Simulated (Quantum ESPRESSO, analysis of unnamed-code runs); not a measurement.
# SiO2 (P3_221):H_O (0), modes by finite differences (Quantum ESPRESSO), part 2 of 2

Aim: the highest vibrational modes at H_O in SiO2 (P3_221), charge 0, from forces under small displacements. Model: a cell of 72 host atoms with 1 O taken out and 1 H put in.

Quantum ESPRESSO 7.5; Quantum ESPRESSO plane-wave DFT, PBE, GBRV 1.5 PBE potentials; relaxation and finite-displacement force constants of a defect supercell.

So far: Starting point; Relaxation.

## (3) Displaced atoms

Level of this step: Quantum ESPRESSO plane-wave DFT, PBE, GBRV 1.5 PBE potentials; single point of a defect supercell with one atom displaced (Quantum ESPRESSO).

Forces at +u and −u give one row of force constants by a central difference; the threshold is tighter, since small differences of forces are read.

6 atoms, the light atom and those nearest to it (H5, O7, Si11, O15, O17 and Si21) are moved by ±0.015 Å along x, y and z, one at a time: 36 runs. The first:

Contents of pw.in:

```
&CONTROL
  calculation = 'scf'
  prefix = 'pwscf'
  outdir = './tmp'
  pseudo_dir = './pseudo'
  tprnfor = .true.
  disk_io = 'low'
/
&SYSTEM
  ibrav = 0
  nat = 72
  ntyp = 3
  ecutwfc = 45
  ecutrho = 360
  nbnd = 198
  occupations = 'smearing'
  smearing = 'fd'
  degauss = 0.00073499
  nspin = 2
  starting_magnetization(1) = 0.125
  starting_magnetization(2) = 0.0833
  starting_magnetization(3) = 0.5
  tot_magnetization = 1
  nosym = .true.
/
&ELECTRONS
  conv_thr = 1d-09
  electron_maxstep = 100
  mixing_beta = 0.3
  startingpot = 'file'
  startingwfc = 'file'
/
ATOMIC_SPECIES
Si    28.0850 si_pbe_v1.uspp.F.UPF
O     15.9990 o_pbe_v1.2.uspp.F.UPF
H      1.0080 h_pbe_v1.4.uspp.F.UPF
CELL_PARAMETERS angstrom
  10.0453486328    0.0000000000    0.0000000000
  -5.0226743164    8.6995271960    0.0000000000
   0.0000000000    0.0000000000   11.0208862231
ATOMIC_POSITIONS angstrom
Si    -1.2002224860    2.0865102776    1.8296180592
Si     1.3132589387    2.3190385581   -0.0025175299
[... 1 atom line left out ...]
O     -1.1578229855    3.2918088517    2.9273515916
H      0.9069636303    3.5028031114    5.0350272687
[... 1 atom line left out ...]
O      1.3767487320    1.1273688852    4.3772434583
[... 3 atom lines left out ...]
Si     1.3685503206    2.1923586457    5.6221266516
[... 5 atom lines left out ...]
O      2.8720000751    2.3784751078    6.2176877121
[... 3 atom lines left out ...]
Si    -0.2364081017    4.4882629532    3.5853251474
[... 50 atom lines left out ...]
O      5.8839448554    5.0753192754    8.0893303491
K_POINTS gamma
```

On the command line:

```console
OMP_NUM_THREADS=1 mpirun -n 4 pw.x -in pw.in > pw.out
```

The log of the run:

```text
[shortened: banners, details of potentials and solvers, and blank lines are left out]
[banner, memory and clock lines left out]
     gamma-point specific algorithms are used
     one sub-group per band group will be used
     bravais-lattice index     =            0
     lattice parameter (alat)  =      18.9830  a.u.
     unit-cell volume          =    6499.4078 (a.u.)^3
     number of atoms/cell      =           72
     number of atomic types    =            3
     number of electrons       =       379.00 (up: 190.00, down: 189.00)
     number of Kohn-Sham states=          198
     kinetic-energy cutoff     =      45.0000  Ry
     charge density cutoff     =     360.0000  Ry
     scf convergence threshold =      1.0E-09
     mixing beta               =       0.3000
     number of iterations used =            8  plain     mixing
     Exchange-correlation=  SLA  PW   PBX  PBC
                           (   1   4   3   4   0   0   0)
     crystal axes: (cart. coord. in units of alat)
[...]
total energy              =   -1757.00084563 Ry
     estimated scf accuracy    <       0.00043721 Ry
     total magnetization       =     1.00 Bohr mag/cell
[...]
iteration #  8     ecut=    45.00 Ry     beta= 0.30
[...]
k = 0.0000 0.0000 0.0000 ( 16568 PWs)   bands (ev):
   -17.2713 -16.8571 -16.8533 -16.8419 -16.8354 -16.8112 -16.7876 -16.7615
[...]
k = 0.0000 0.0000 0.0000 ( 16568 PWs)   bands (ev):
   -17.2672 -16.8553 -16.8515 -16.8375 -16.8286 -16.8093 -16.7839 -16.7547
[...]
the spin up/dw Fermi energies are     6.8150    3.3598 ev
!    total energy              =   -1757.00083037 Ry
     estimated scf accuracy    <          5.4E-10 Ry
[...]
total magnetization       =     1.00 Bohr mag/cell
     absolute magnetization    =     1.06 Bohr mag/cell
     convergence has been achieved in   8 iterations
     Forces acting on atoms (cartesian axes, Ry/au):
     atom    1 type  1   force =     0.00018258    0.00029037   -0.00031238
[...]
Total force =     0.003894     Total SCF correction =     0.000065
```

Force on H5 when it is itself moved (eV/Å):

```
move       Fx       Fy       Fz
  −x   0.0525  -0.0278  -0.0013
  +x  -0.0320   0.0285  -0.0057
  −y  -0.0208   0.1576  -0.0386
  +y   0.0357  -0.1477   0.0260
  −z   0.0117  -0.0311   0.0390
  +z   0.0073   0.0334  -0.0454
```

## (4) The modes

The force constants among the moved atoms are symmetrised, corrected on the diagonal by the sum over all atoms, weighted by the masses and diagonalised.

Frequencies (cm⁻¹): 186, 210, 220, 268, 328, 375, 407, 451, 525, 569, 589, 603, 778, 878, 1010, 1014, 1049, 1774.

The highest, neighbours within 1.3 cm⁻¹ together:

```csv
mode (cm⁻¹),modes,mostly on,share
1774,1,H5,0.95
1049,1,O17,0.83
1014,1,O7,0.82
1010,1,O15,0.80
878,1,H5,0.89
778,1,H5,0.76
603,1,Si21,0.99
589,1,Si21,0.99
```

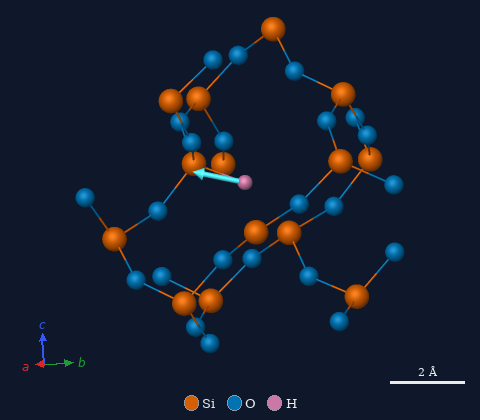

Displacements in the mode at 1774 cm⁻¹; arrows are exaggerated.

With one mass changed (modes that lie mostly on that atom and can be followed):

| atom | new mass (u) | mode (cm⁻¹) | with the new mass (cm⁻¹) | old over new |
| --- | --- | --- | --- | --- |
| H5 | 2.014 | 1774 | 1286 | 1.379 |
| H5 | 2.014 | 878 | 662 | 1.327 |
| H5 | 2.014 | 778 | 640 | 1.215 |

## (5) Outcome

```json
{
  "atoms displaced": "6",
  "highest modes": "1774, 1049, 1014, 1010 cm⁻¹",
  "highest mode lies on": "H5, share 0.95"
}
```

What this shows: The highest mode lies at 1774 cm⁻¹, with a share of 0.95 on H5. In the relaxed cell the nearest neighbours of H5 are Si11 at 1.51 Å, Si21 at 2.08 Å and O7 at 2.51 Å. Whether the electrons beyond those of H⁺ bind to the hydrogen or fill the cell's lowest conduction state wasn't tested here. A mass of 2.01 u on H5 moves the 1774 cm⁻¹ mode to 1286 cm⁻¹, a ratio of 1.379 against 1.414 for the atom alone on a fixed wall. The host's spectrum isn't part of this session; modes inside it are discrete here only because the other atoms are held. Limits: harmonic modes at zero temperature, one cell at the zone centre, and PBE's own bond lengths, which move frequencies by a few per cent; hydrogen in a bridge or a short hydrogen bond is strongly anharmonic, and modes on the outer displaced atoms depend on the cut.

[Logs are printed without paths, hosts, clocks, repeated set-up lines and the standing remarks that a program may print on its own settings, such as how far it seeks lower states.]

[Hosts, paths, dates, database ids (printed as entryN), source tags and the programs' standing remarks are cut or masked in the printed files.]
